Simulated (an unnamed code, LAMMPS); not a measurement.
## How settings change the result for rapidly quenched Si57Al14Cu29 (at. %) (111 atoms)

One fixed geometry of rapidly quenched Si57Al14Cu29 (at. %) (111 atoms) is solved on a ladder of settings. A setting counts as converged where the r.m.s. difference of forces stays under 1 % of the r.m.s. force.

Main program and level: unnamed code; Kohn-Sham DFT, PBE, PAW (set soft_2), plane waves.

## Step 1: The starting structure

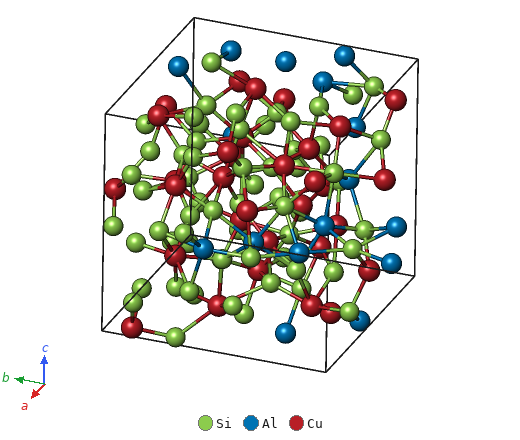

The cell as given, from a free direction (silicon green, aluminium blue, copper red). Bonds to atoms that aren't drawn are left out. Some periodic images of atoms are drawn too.

The cell holds 111 atoms: 63 Si, 16 Al and 32 Cu. Its edges and angles: a = 12.190 Å, b = 12.190 Å, c = 12.190 Å, α = 90.0°, β = 90.0°, γ = 90.0°. 111 atoms (63 Si, 16 Al, 32 Cu) placed at random at 3.66 g/cm³, melted at 2000 K for 10 ps at fixed volume with the MEAM Al-Si-Mg-Cu-Fe potential (Jelinek et al., Phys. Rev. B 85, 245102 (2012)). Quenched from 2000 K to 300 K at 10 K/ps and zero pressure, held 5 ps, then minimised at fixed cell.

Limits known from the start: The quench rate of 10 K/ps far exceeds what a furnace or splat quench reaches, so expect more defects and frozen-in strain than in a real sample. The starting topology of bonds comes from the classical model, and needn't be the one that DFT or experiment would give. Only the Γ point is sampled in the main run, in a cell whose shortest periodic width is 12 Å.

## Step 2: How the cell was made

A classical potential makes the cell.

This step: classical MD, MEAM Al-Si-Mg-Cu-Fe potential (Jelinek et al., Phys. Rev. B 85, 245102 (2012)) (LAMMPS 22 Jul 2025 - Update 4).

The input, in.lmp:

```
# melt-quench of Si63Al16Cu32
units metal
atom_style atomic
boundary p p p
region box block 0 12.4361 0 12.4361 0 12.4361
create_box 3 box
mass 1 28.0850   # Si
mass 2 26.9815   # Al
mass 3 63.5460   # Cu
create_atoms 1 random 63 381166 NULL overlap 1.86 maxtry 2000
create_atoms 2 random 16 381173 NULL overlap 1.86 maxtry 2000
create_atoms 3 random 32 381180 NULL overlap 1.86 maxtry 2000
pair_style meam
pair_coeff * * library.meam AlS SiS MgS CuS FeS AlSiMgCuFe.meam SiS AlS CuS
neigh_modify delay 0 every 1 check yes
thermo_style custom step time temp pe press density
thermo_modify norm yes
timestep 0.002
thermo 100
min_style cg
minimize 1e-4 1e-4 200 2000
reset_timestep 0
velocity all create 2000 381167 mom yes dist gaussian
fix lim all nve/limit 0.05
fix lan all langevin 2000 2000 0.2 381168 zero yes
thermo 500
run 1000 post no
unfix lim
unfix lan
thermo 833
fix md all nvt temp 2000 2000 0.2
run 5000 post no
unfix md
thermo 8500
fix md all npt temp 2000 300 0.2 iso 0 0 2
run 85000 post no
unfix md
thermo 1250
fix md all npt temp 300 300 0.2 iso 0 0 2
run 2500 post no
unfix md
thermo 100
min_style cg
minimize 0 1e-3 2000 20000
write_dump all custom glass.dump id type xs ys zs modify sort id
```

Run with:

```sh
$ lmp -in in.lmp -log none -nocite
```

Numbers of over 12 decimals in the logs are rounded to 6 here.

What it wrote:

```text
LAMMPS (22 Jul 2025 - Update 4)
Created orthogonal box = (0 0 0) to (12.4361 12.4361 12.4361)
Created 63 atoms
Created 16 atoms
Created 32 atoms
   Step          Time           Temp          PotEng         Press         Density
         0   0              0             -0.79830124     805936.78      3.6558514
        51   0.102          0             -3.7062831     -3652.6553      3.6558514
Minimization stats:
  Stopping criterion = energy tolerance
  Energy initial, next-to-last, final =
    -0.798301242098925  -3.70603862554421  -3.70628309467118
  Force two-norm initial, final = 255.25933 3.7531272
  Iterations, force evaluations = 51 82
   Step          Time           Temp          PotEng         Press         Density
         0   0              2000          -3.7062831      12139.951      3.6558514
       500   1              1919.2989     -3.600494       46313.496      3.6558514
      1000   2              1766.8348     -3.6058961      37039.901      3.6558514
   Step          Time           Temp          PotEng         Press         Density
      1000   2              1766.8348     -3.6058961      37039.901      3.6558514
      1666   3.332          1965.2687     -3.5874075      49122.417      3.6558514
      2499   4.998          1937.3049     -3.5984749      53834.608      3.6558514
      3332   6.664          2109.7141     -3.5684637      58836.845      3.6558514
      4165   8.33           1758.5937     -3.6002395      42553.694      3.6558514
      4998   9.996          1995.7934     -3.5467208      74642.275      3.6558514
      5831   11.662         1888.0578     -3.6039801      55460.562      3.6558514
[... 1 line left out ...]
   Step          Time           Temp          PotEng         Press         Density
[... 12 lines left out ...]
   Step          Time           Temp          PotEng         Press         Density
[... 4 lines left out ...]
   Step          Time           Temp          PotEng         Press         Density
     93500   187            256.10684     -3.9213063      4772.1101      3.8817444
     93600   187.2          256.10684     -3.9633519     -5775.6241      3.8817444
     93700   187.4          256.10684     -3.9635094     -5918.2058      3.8817444
     93723   187.446        256.10684     -3.9635094     -5917.309       3.8817444
Minimization stats:
  Stopping criterion = force tolerance
  Energy initial, next-to-last, final =
     -3.92130629657422  -3.96350944459641  -3.96350944473781
  Force two-norm initial, final = 9.8870149 0.00077059092
  Iterations, force evaluations = 223 799
```

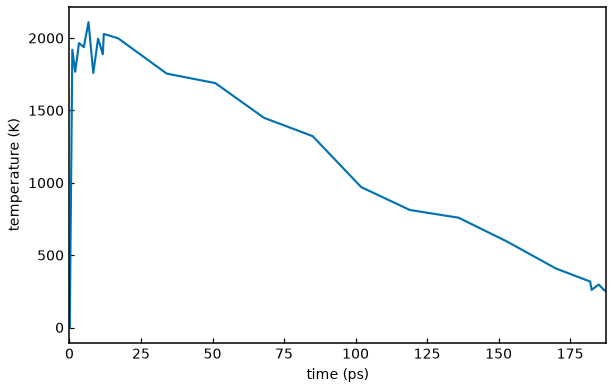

Temperature against time.

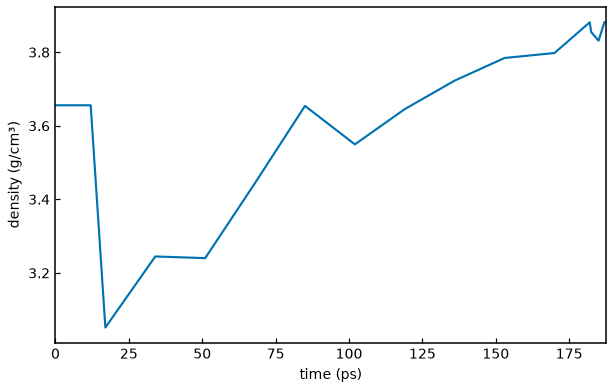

Density, plotted against time.

## Step 3: Plane-wave single point

This run is the reference for what follows, at a cutoff of 420 eV.

The input, input.yaml:

```yaml
crystal:
  lattice:
    - [12.19003, 0.0, 0.0]
    - [0.0, 12.19003, 0.0]
    - [0.0, 0.0, 12.19003]
  atoms:
    - { symbol: Si, position: [0.72434, 0.96141, 0.29124] }
    - { symbol: Si, position: [0.37997, 0.49474, 0.57645] }
    - { symbol: Si, position: [0.50362, 0.1456, 0.63303] }
    - { symbol: Si, position: [0.08647, 0.52967, 0.64918] }
    - { symbol: Si, position: [0.80827, 0.76922, 0.37025] }
    - { symbol: Si, position: [0.68731, 0.16262, 0.87449] }
    - { symbol: Si, position: [0.96694, 0.60571, 0.22809] }
    - { symbol: Si, position: [0.25963, 0.68804, 0.66037] }
    - { symbol: Si, position: [0.3941, 0.47166, 0.83773] }
    - { symbol: Si, position: [0.24892, 0.6333, 0.075] }
    - { symbol: Si, position: [0.22902, 0.90537, 0.66217] }
    - { symbol: Si, position: [0.39961, 0.78352, 0.81445] }
    - { symbol: Si, position: [0.5953, 0.7723, 0.39533] }
    - { symbol: Si, position: [0.19105, 0.95503, 0.09933] }
    - { symbol: Si, position: [0.97778, 0.62825, 0.46562] }
    - { symbol: Si, position: [0.79812, 0.19303, 0.25948] }
    - { symbol: Si, position: [0.18649, 0.36533, 0.79385] }
    - { symbol: Si, position: [0.42175, 0.12413, 0.99906] }
    - { symbol: Si, position: [0.55201, 0.57028, 0.46847] }
    - { symbol: Si, position: [0.89871, 0.66455, 0.72738] }
    - { symbol: Si, position: [0.83795, 0.8607, 0.7825] }
    - { symbol: Si, position: [0.75158, 0.97476, 0.61353] }
    - { symbol: Si, position: [0.04289, 0.90216, 0.83116] }
    - { symbol: Si, position: [0.45871, 0.85936, 0.59753] }
    - { symbol: Si, position: [0.96291, 0.38282, 0.17913] }
    - { symbol: Si, position: [0.45326, 0.96441, 0.22388] }
    - { symbol: Si, position: [0.80938, 0.93695, 0.05765] }
    - { symbol: Si, position: [0.92146, 0.42725, 0.53946] }
    - { symbol: Si, position: [0.95342, 0.6895, 0.0092] }
    - { symbol: Si, position: [0.52577, 0.79752, 0.01084] }
    - { symbol: Si, position: [0.58128, 0.58185, 0.01063] }
    - { symbol: Si, position: [0.13023, 0.31592, 0.47223] }
    - { symbol: Si, position: [0.1931, 0.50985, 0.31108] }
    - { symbol: Si, position: [0.62658, 0.31739, 0.40838] }
    - { symbol: Si, position: [0.19336, 0.91952, 0.45906] }
    - { symbol: Si, position: [0.04732, 0.78907, 0.61925] }
    - { symbol: Si, position: [0.11556, 0.11551, 0.65747] }
    - { symbol: Si, position: [0.19308, 0.69855, 0.45222] }
    - { symbol: Si, position: [0.7946, 0.75228, 0.1594] }
    - { symbol: Si, position: [0.58629, 0.98691, 0.46569] }
    - { symbol: Si, position: [0.16793, 0.21238, 0.15869] }
    - { symbol: Si, position: [0.62635, 0.53213, 0.6741] }
    - { symbol: Si, position: [0.60242, 0.74614, 0.74458] }
    - { symbol: Si, position: [0.16475, 0.13118, 0.92205] }
    - { symbol: Si, position: [0.67071, 0.37849, 0.19426] }
    - { symbol: Si, position: [0.78182, 0.66137, 0.55935] }
    - { symbol: Si, position: [0.43338, 0.35942, 0.15268] }
    - { symbol: Si, position: [0.70219, 0.40252, 0.93007] }
    - { symbol: Si, position: [0.36868, 0.75903, 0.32116] }
    - { symbol: Si, position: [0.90943, 0.17701, 0.8711] }
    - { symbol: Si, position: [0.59002, 0.13134, 0.25495] }
    - { symbol: Si, position: [0.59653, 0.62586, 0.22316] }
    - { symbol: Si, position: [0.92814, 0.22439, 0.4555] }
    - { symbol: Si, position: [0.61589, 0.96913, 0.78754] }
    - { symbol: Si, position: [0.90239, 0.9941, 0.44053] }
    - { symbol: Si, position: [0.75238, 0.67743, 0.90601] }
    - { symbol: Si, position: [0.72157, 0.32793, 0.61996] }
    - { symbol: Si, position: [0.3264, 0.10057, 0.33746] }
    - { symbol: Si, position: [0.88809, 0.16932, 0.6582] }
    - { symbol: Si, position: [0.7734, 0.56038, 0.31338] }
    - { symbol: Si, position: [0.9927, 0.82835, 0.2259] }
    - { symbol: Si, position: [0.89266, 0.37431, 0.74553] }
    - { symbol: Si, position: [0.5661, 0.32828, 0.76882] }
    - { symbol: Al, position: [0.81289, 0.25466, 0.049] }
    - { symbol: Al, position: [0.16234, 0.77004, 0.96267] }
    - { symbol: Al, position: [0.3331, 0.8126, 0.11823] }
    - { symbol: Al, position: [0.27792, 0.95801, 0.9059] }
    - { symbol: Al, position: [0.04155, 0.08759, 0.06039] }
    - { symbol: Al, position: [0.90882, 0.46422, 0.96034] }
    - { symbol: Al, position: [0.29519, 0.18443, 0.54109] }
    - { symbol: Al, position: [0.37326, 0.57385, 0.21232] }
    - { symbol: Al, position: [0.06534, 0.30238, 0.98566] }
    - { symbol: Al, position: [0.12108, 0.03739, 0.27306] }
    - { symbol: Al, position: [0.20504, 0.43581, 0.11438] }
    - { symbol: Al, position: [0.12064, 0.5422, 0.93812] }
    - { symbol: Al, position: [0.30557, 0.15616, 0.79117] }
    - { symbol: Al, position: [0.30981, 0.30129, 0.97474] }
    - { symbol: Al, position: [0.59321, 0.01048, 0.05484] }
    [... 27 atom lines left out ...]
    - { symbol: Cu, position: [0.39899, 0.6383, 0.95227] }
    - { symbol: Cu, position: [0.04872, 0.07803, 0.81786] }
    - { symbol: Cu, position: [0.09627, 0.68464, 0.77529] }
    - { symbol: Cu, position: [0.95748, 0.96777, 0.641] }
    - { symbol: Cu, position: [0.61035, 0.82955, 0.20601] }
    - { symbol: Cu, position: [0.73974, 0.48968, 0.49312] }
kpoints:
  mp_grid: { grid: [1, 1, 1] }
hamiltonian:
  xc: pbe
scf:
  occupations: { method: gaussian, width: 0.05 }
output:
  forces: true
  stress: true
  populations: true
  dos:
    method: { smearing: { sigma: 0.08 } }
    de: 0.1
    projected: { site_lists: { Al: [Al], Cu: [Cu], Si: [Si] } }
  eigenvalues: true
  write_density: true
  write_potential: true
  volumetric_format: npy
```

Run with:

```sh
$ dft run input.yaml --threads 8 --pin off --max-ram 15872MiB --backend cpu --events-out ev --progress --plain --runs-dir out
```

What it wrote:

```text
Engine: dft, aarch64-unknown-linux-gnu
Pseudopotentials: kind: paw
Pseudopotential: Si, paw, valence charge 4, recommended cutoff 420 eV (normal), Si.paw
Pseudopotential: Al, paw, valence charge 3, recommended cutoff 420 eV (normal), Al.paw
Pseudopotential: Cu, paw, valence charge 19, recommended cutoff 420 eV (normal), Cu.paw
[... 5 lines on functional and potentials left out ...]
Crystal: 111 atoms, lattice volume = 1811.400 Å³
Basis set: ecut = 420 eV, 35513 PW (Γ), exchange–correlation on 180×180×180 points (8 copies of the dense FFT grid, shifted against one another)
Bands: 565, of which v1, the nominal top of the filled ones, is band 454 counted from 1 (453 counted from 0)
Symmetry: 1 space group operations
Space group: P1 (ITA 1), of the structure as read, at distance tolerance 1.2e-4 Å
k-points: 1
[... 7 lines on functional and potentials left out ...]
Initial density: superposition of atomic densities (neutral atoms: chi_scale 0, normalization atom), corrected by the library's trained network
Initial wavefunctions: pseudopotential atomic-orbital guess
Functional: x = pbe(κ = 0.804, μ = 0.219515), c = pbe(β = 0.066725)
SCF iter   1: F=—  HF=-260620.450564 eV  |F-HF|=—  |Δ(HF+E_count)|=         —  Δρ=5.00e-3  dr2=1.08e0  ethr=1.77e-3  ⟨swp⟩=5.0  Hψ=2160  notcnv=0  defer=58
preconditioner: auto → Resta (q_TF=auto, 2.432 Å⁻¹)  ε∞=12.1  [insulator: Δε(μ)=0.052 eV  Ē_g=6.694 eV  σ=0.050 eV  W_gap=0.54  n_scr=460 (ndim 8)  ℏωp=22.3 eV  f_vac=0.000  D(μ)=42.39/eV (n_scr^D=250)  ε∞_Penn≈12.1]
SCF iter   2: F=—  HF=-260620.344119 eV  |F-HF|=—  |Δ(HF+E_count)|=   1.06e-1  Δρ=2.48e-3  dr2=2.55e-1  ethr=1.19e-4  ⟨swp⟩=1.0  Hψ=650  notcnv=0  defer=58
preconditioner: auto → Kerker (q_TF=auto, 2.432 Å⁻¹)  [metal: Δε(μ)=0.046 eV  Ē_g=6.687 eV  σ=0.050 eV  W_gap=0.48  n_scr=460 (ndim 8)  ℏωp=22.3 eV  f_vac=0.000  D(μ)=46.47/eV (n_scr^D=304)]
SCF iter   3: F=—  HF=-260620.310685 eV  |F-HF|=—  |Δ(HF+E_count)|=   3.34e-2  Δρ=2.04e-3  dr2=5.83e-2  ethr=2.81e-5  ⟨swp⟩=2.0  Hψ=896  notcnv=0  defer=58
SCF iter   4: F=—  HF=-260620.299364 eV  |F-HF|=—  |Δ(HF+E_count)|=   1.13e-2  Δρ=4.19e-4  dr2=1.02e-2  ethr=6.42e-6  ⟨swp⟩=2.0  Hψ=917  notcnv=0  defer=58
SCF iter   5: F=—  HF=-260620.298630 eV  |F-HF|=—  |Δ(HF+E_count)|=   7.34e-4  Δρ=1.59e-4  dr2=6.82e-4  ethr=1.13e-6  ⟨swp⟩=2.0  Hψ=523  notcnv=0  defer=58
SCF iter   6: F=—  HF=-260620.298700 eV  |F-HF|=—  |Δ(HF+E_count)|=   7.02e-5  Δρ=1.21e-4  dr2=2.27e-4  ethr=7.51e-8  ⟨swp⟩=2.0  Hψ=914  notcnv=0  defer=58
SCF iter   7: F=—  HF=-260620.298702 eV  |F-HF|=—  |Δ(HF+E_count)|=   1.52e-6  Δρ=3.23e-5  dr2=4.36e-5  ethr=2.50e-8  ⟨swp⟩=2.0  Hψ=916  notcnv=0  defer=58
SCF iter   8: F=—  HF=-260620.301419 eV  |F-HF|=—  |Δ(HF+E_count)|=   2.72e-3  Δρ=1.39e-5  dr2=5.54e-6  ethr=4.80e-9  ⟨swp⟩=3.0  Hψ=1088  notcnv=0  defer=97
SCF iter   9: F=—  HF=-260620.301420 eV  |F-HF|=—  |Δ(HF+E_count)|=   2.77e-7  Δρ=1.12e-5  dr2=2.07e-6  ethr=6.10e-10  ⟨swp⟩=2.0  Hψ=923  notcnv=0  defer=97
SCF iter  10: F=—  HF=-260620.301419 eV  |F-HF|=—  |Δ(HF+E_count)|=   1.81e-7  Δρ=4.79e-6  dr2=5.57e-7  ethr=2.28e-10  ⟨swp⟩=2.0  Hψ=922  notcnv=0  defer=97
SCF iter  11: F=-260620.301419 eV  HF=-260620.301419 eV  |F-HF|=6.84e-8  |Δ(HF+E_count)|=   2.07e-8  Δρ=1.89e-6  dr2=8.90e-8  ethr=1.10e-11  ⟨swp⟩=14.0  Hψ=4411  notcnv=0
SCF 1 converged in 11 iterations: F = -260620.301419 eV  dr2 = 8.90e-8
  greatest PAW one-centre occupation: 1.000 electrons in one spin orbital (limit 2), on the Cu atom at site 87 (counted from 0), in its partial waves of l = 0
SCF converged after 11 iterations
Free energy (F): -260620.301419 eV
Harris-Foulkes:  -260620.301419 eV  (|F-HF|=6.84e-8)
Internal energy: -260620.238524 eV  (E = F + TS)
E sigma→0 (E₀):  -260620.269972 eV
Entropy (-TS):   -0.062895 eV (-0.567 meV/atom)
Fermi energy:    9.425746 eV
--- Per-component energies (eV) ---
  E_band       = -15066.451352
  E_kinetic    = 12398.138542
  E_local      = -207013.636266  (includes V_loc(G=0)·N_el)
  E_nonlocal   = 14165.105502
  E_hartree    = 93491.810179
  E_xc         = -6965.504141
  E_vxc        = -7087.748903  (∫ρ·V_xc dr)
  E_paw        = -92886.394319  (= ΣΔE_a)
  E_vpaw       = -14511.963057  (= ΣTr[D̂ρ^β])
  E_aug_tail   = 0.009445  (compensation charges beyond the density's cutoff)
  E_ewald      = -73809.767466
  E_smearing   = -0.062895  (= −TS)
  E_closure    = 0.000000  (closes the sum)
  Σ components = -260620.301419   (vs F -260620.301419, Δ=0.00e0)
--- Forces (eV/Å), atoms counted from 1 ---
  atom   1  Si    -0.09189115     0.47891465     0.23833224
  atom   2  Si     0.36949479     0.29560582    -0.30792300
  atom   3  Si    -1.15120940    -0.08873704    -0.09457853
  atom   4  Si     0.00380692     0.03716293     0.74930584
  atom   5  Si     0.46121651    -0.25935279     0.28480515
  atom   6  Si     0.21570462     0.29484103     1.33399556
  atom   7  Si    -0.09854537    -0.74251581    -0.19984081
  atom   8  Si     0.16954982     0.29807601    -0.04874838
  atom   9  Si    -0.77039969    -1.03560672     0.49719341
  atom  10  Si    -0.60719434    -0.48456328    -0.69161789
  atom  11  Si     0.02622703     0.06226286     0.25713422
  atom  12  Si     0.17980456     0.47842329    -0.03851716
  atom  13  Si    -0.46766145    -0.08045008    -0.03685846
  atom  14  Si    -1.62648651    -2.08649991    -0.62748995
[...]
atom 110  Cu    -0.36788873    -0.29559191    -0.62734938
  atom 111  Cu    -0.72133585    -0.79155035    -0.12451032
  max |Σ_I F_I| component: 3.79e-5 eV/Å
--- Stress (GPa, compression-positive) ---
       -2.742871       0.403765       0.212700
        0.403765      -1.918426      -0.343124
        0.212700      -0.343124      -2.526308
  P = ⅓ Tr σ = -2.3959 GPa (-23.959 kbar)
--- Band table (eV) ---
  k-point 0: bands = ["-104.9262", "-104.3238", "-104.2774", "-104.1699", [... 549 levels ...], "13.7531", "13.7902", "13.8500", "13.8994", "13.9496", "13.9607", "14.0058", "14.0438", "14.0927", "14.1291", "14.1419", "14.1594"]
--- Löwdin populations: 111 sites ---
  site symbol       q [e]
     0     Si      4.1511
     1     Si      4.4449
     2     Si      4.2955
[...]
110     Cu     18.3150
  spilling = 0.009193 (of n_electrons = 908.000000)
```

The job ended after 29 s (8 threads of Arm Neoverse V2, shared host; peak memory 3 GiB).

Reading the cycles: dr2 is the Hartree energy of the density residual (eV), the measure of convergence; HF is the Harris–Foulkes estimate of the energy, which meets the free energy F at convergence.

Read from the output:

```
free energy                             : -260620.3014 eV
free energy per atom                    : -2347.9306 eV/atom
SCF cycles                              : 11
pressure                                : -2.396 GPa
r.m.s. force component                  : 0.6181 eV/Å
longest force                           : 3.542 eV/Å
Fermi energy                            : 9.426 eV
levels partly filled by over 2 per cent : 4
spilling of the projection              : 0.009193
```

The r.m.s. force component of 0.62 eV/Å and the pressure of -2.4 GPa set the scale for the differences below.

[end of part 1 of 4]

[Logs are printed without paths, hosts, clocks, repeated set-up lines and the standing remarks that a program may print on its own settings, such as how far it seeks lower states.]

[Hosts, paths, dates, database ids (printed as entryN), source tags and the programs' standing remarks are cut or masked in the printed files.]
